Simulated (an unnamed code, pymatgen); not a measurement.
# Which functional reproduces the cell of La4Sb3?, part 2 of 2

The experiment: a structure determination of La4Sb3 (Acta Crystallographica B (24,1968-38,1982) 36 221 1980; from the Crystallography Open Database) gives coordinates of symmetry I-43d and, in the standard setting, a = 9.6490 Å; the temperature isn't stated. Of 1 other database entry left by a screen for date, conditions and known doubts (one for each paper, copies merged, outliers from papers on other subjects dropped), 1 agrees within 0.3 % on the edges; its volume differs by -0.6 %. The calculations give a static lattice, without the thermal and zero-point expansion that the measured cell holds, so a cell somewhat smaller than measured can be the better one. How near does each level of theory come, and at what cost?

Plane-wave DFT relaxations.

So far, conv a (Å): step 2 (PBEsol, the base run) 9.57; step 3 (r2SCAN, cutoff 500 eV) 9.72; step 4 (LDA) 9.49.

### 5. PBEsol-D3(BJ)

Level of this step: DFT, PBEsol-D3(BJ), plane waves, PAW files of the set soft_1, scalar-relativistic, no spin, cell and ions relaxed at zero pressure, no thermal or zero-point expansion; PAW set soft_1 (unnamed code).

Semilocal functionals miss long-range dispersion, so an attractive term is added, which should shrink the cell.

Contents of input.yaml:

```yaml
crystal:
  lattice:
    - [-4.8245, 4.8245, 4.8245]
    - [4.8245, -4.8245, 4.8245]
    - [4.8245, 4.8245, -4.8245]
  atoms:
    - { symbol: La, position: [0.14126, 0.14126, 0.14126] }
    - { symbol: La, position: [0.85874, 0.5, 0.0] }
    - { symbol: La, position: [0.5, 0.0, 0.35874] }
    - { symbol: La, position: [0.0, 0.85874, 0.5] }
    - { symbol: La, position: [0.35874, 0.5, 0.0] }
    - { symbol: La, position: [0.64126, 0.64126, 0.64126] }
    - { symbol: La, position: [0.0, 0.35874, 0.5] }
    - { symbol: La, position: [0.5, 0.0, 0.85874] }
    - { symbol: Sb, position: [0.25, 0.625, 0.375] }
    - { symbol: Sb, position: [0.375, 0.25, 0.625] }
    - { symbol: Sb, position: [0.75, 0.875, 0.125] }
    - { symbol: Sb, position: [0.125, 0.75, 0.875] }
    - { symbol: Sb, position: [0.625, 0.375, 0.25] }
    - { symbol: Sb, position: [0.875, 0.125, 0.75] }
kpoints:
  mp_grid: { grid: [5, 5, 5] }
scf:
  occupations: { method: fermi_dirac, width: 0.05 }
hamiltonian:
  xc: pbesol
  pseudopotentials: { kind: paw, paw: { folder: soft_1 }, xc_functional: pbe }
  dispersion: d3bj
relax:
  f_tol: 0.01
  max_steps: 60
  cell: { stress_tol: 0.02 }
output:
  forces: true
  stress: true
```

Started as:

```bash
$ dft run input.yaml --threads 4 --pin off --max-ram 8192MiB --backend cpu --events-out ev --progress --plain --runs-dir out
```

Numbers of over 12 decimals in the logs are rounded to 6 here.

Log:

```text
[...]
Crystal: 14 atoms, lattice volume = 449.176 Å³
Basis set: ecut = 420 eV, 8685 PW (Γ), exchange–correlation on 120×120×120 points (8 copies of the dense FFT grid, shifted against one another)
Bands: 107, of which v1, the nominal top of the filled ones, is band 89 counted from 1 (88 counted from 0)
Symmetry: 24 space group operations
[...]
- { symbol: La, position: [0.644784, 0.644784, 0.644784] }
    - { symbol: La, position: [0.0, 0.355216, 0.5] }
    - { symbol: La, position: [0.500000, 0.0, 0.855216] }
    - { symbol: Sb, position: [0.250000, 0.625, 0.375] }
    - { symbol: Sb, position: [0.375000, 0.25, 0.625] }
    - { symbol: Sb, position: [0.75, 0.875, 0.125000] }
    - { symbol: Sb, position: [0.125000, 0.75, 0.875] }
    - { symbol: Sb, position: [0.625, 0.375, 0.250000] }
    - { symbol: Sb, position: [0.875, 0.125000, 0.75] }
[key lines of the parts left out:]
SCF converged after 6 iterations
Free energy (F): -87764.504342 eV
Fermi energy:    12.336424 eV
P = ⅓ Tr σ = -0.0005 GPa (-0.005 kbar)
```

The job ended after 60 s (4 threads of Intel Xeon Platinum 8375C at 2.90GHz (Ice Lake), shared host; peak memory 1.5 GiB).

Conventional cell: a = 9.4205 Å (-2.37 %); volume 29.858 Å³ an atom.

PBEsol-D3(BJ): volume error -6.9 %, against -2.5 % for PBEsol; the edges move by 1.54 % at most.

### 6. r2SCAN+rVV10

Semilocal functionals miss long-range dispersion, so an attractive term is added, which should shrink the cell. rVV10 is a nonlocal functional of the density, not a sum over atom pairs. The cutoff is 500 eV.

input.yaml: that of step 5 with these lines changed.

```diff
@@ -25,5 +25,5 @@
 hamiltonian:
-  xc: pbesol
-  pseudopotentials: { kind: paw, paw: { folder: soft_1 }, xc_functional: pbe }
-  dispersion: d3bj
+  xc: r2scan
+  pseudopotentials: { kind: paw, paw: { folder: soft_1 } }
+  dispersion: rvv10
 relax:
```

Log:

```text
[...]
Crystal: 14 atoms, lattice volume = 449.176 Å³
Basis set: ecut = 500 eV, 11393 PW (Γ), exchange–correlation on 288×288×288 points (64 copies of the dense FFT grid, shifted against one another)
Bands: 107, of which v1, the nominal top of the filled ones, is band 89 counted from 1 (88 counted from 0)
Symmetry: 24 space group operations
[...]
- { symbol: La, position: [0.0, 0.358339, 0.5] }
    - { symbol: La, position: [0.500000, 0.0, 0.858339] }
    - { symbol: Sb, position: [0.250000, 0.625, 0.375000] }
    - { symbol: Sb, position: [0.375000, 0.25, 0.625] }
    - { symbol: Sb, position: [0.750000, 0.875000, 0.125000] }
    - { symbol: Sb, position: [0.125000, 0.750000, 0.875000] }
    - { symbol: Sb, position: [0.625, 0.375000, 0.250000] }
    - { symbol: Sb, position: [0.875000, 0.125000, 0.750000] }
[key lines of the parts left out:]
SCF converged after 5 iterations
Free energy (F): -89104.041381 eV
Fermi energy:    11.557783 eV
P = ⅓ Tr σ = -0.0033 GPa (-0.033 kbar)
```

Wall time 2.2 min (4 threads); peak memory 2.9 GiB; 8.5 min of CPU time.

Conventional cell: a = 9.6760 Å (+0.28 %); volume 32.354 Å³ an atom.

r2SCAN+rVV10: volume error +0.8 %, against +2.4 % for r2SCAN; the edges move by 0.50 % at most.

### 7. Side by side

```csv
run,Δa (%),ΔV (%),largest atom shift from the start (Å),wall time
PBEsol,-0.84,-2.5,0.014,55 s
r2SCAN,+0.78,+2.4,0.003,1.7 min
LDA,-1.66,-4.9,0.021,63 s
PBEsol-D3(BJ),-2.37,-6.9,0.029,60 s
r2SCAN+rVV10,+0.28,+0.8,0.003,2.2 min
```

Shifts are changes of fractional coordinates times the final cell. The unnamed code times are on 4 threads of Intel Xeon Platinum 8375C at 2.90GHz (Ice Lake), shared host.

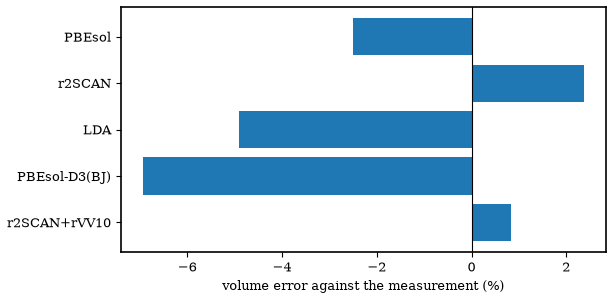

Volume error of each run; bars to the left are cells smaller than measured.

### 8. Summary of results

- measured volume: 32.084 Å³ an atom
- range over the levels shown, base settings: -6.9 to +2.4 %
- a, r2SCAN+rVV10: 9.6760 Å (measured 9.6490 Å)

Among the levels shown here at base settings, nearest the measured volume is r2SCAN+rVV10 (+0.8 %) and furthest PBEsol-D3(BJ) (-6.9 %). Thermal and zero-point motion add to the measured volume, from a few tenths of a percent in stiff or open networks to a few percent in soft salts, soft metals and crystals of the lightest elements, and a static lattice lacks it, so the fair target lies somewhat below the measured value, by an amount that wasn't calculated. The other entries differ from the reference by up to 0.6 % in volume. The order among levels that lie close together is therefore not settled, and convergence was looked at for the base level at most. PBEsol adds 2.4 points of volume to LDA, and both lie below the measurement. Dispersion changes the volume by -4.4 points in PBEsol-D3(BJ) and -1.5 points in r2SCAN+rVV10. Pairwise terms ignore metallic screening; in a metal they tend to overbind, and a gain from them may be a cancelling of errors. No denser mesh or higher cutoff was run at the base level, so convergence in that isn't shown. Among the unnamed-code levels shown, wall times run from 55 s (PBEsol) to 2.2 min (r2SCAN+rVV10); they depend on the number of relaxation steps and on a shared host as well as on the functional. The series held 2 more runs that this account leaves out, of which 1 used unsound settings on purpose. A further level at base settings is among them, so «nearest», «furthest» and the ranges hold for the levels shown alone.

[Logs are printed without paths, hosts, clocks, repeated set-up lines and the standing remarks that a program may print on its own settings, such as how far it seeks lower states.]

[Hosts, paths, dates, database ids (printed as entryN), source tags and the programs' standing remarks are cut or masked in the printed files.]

[Quantum ESPRESSO's closing line is left out.]
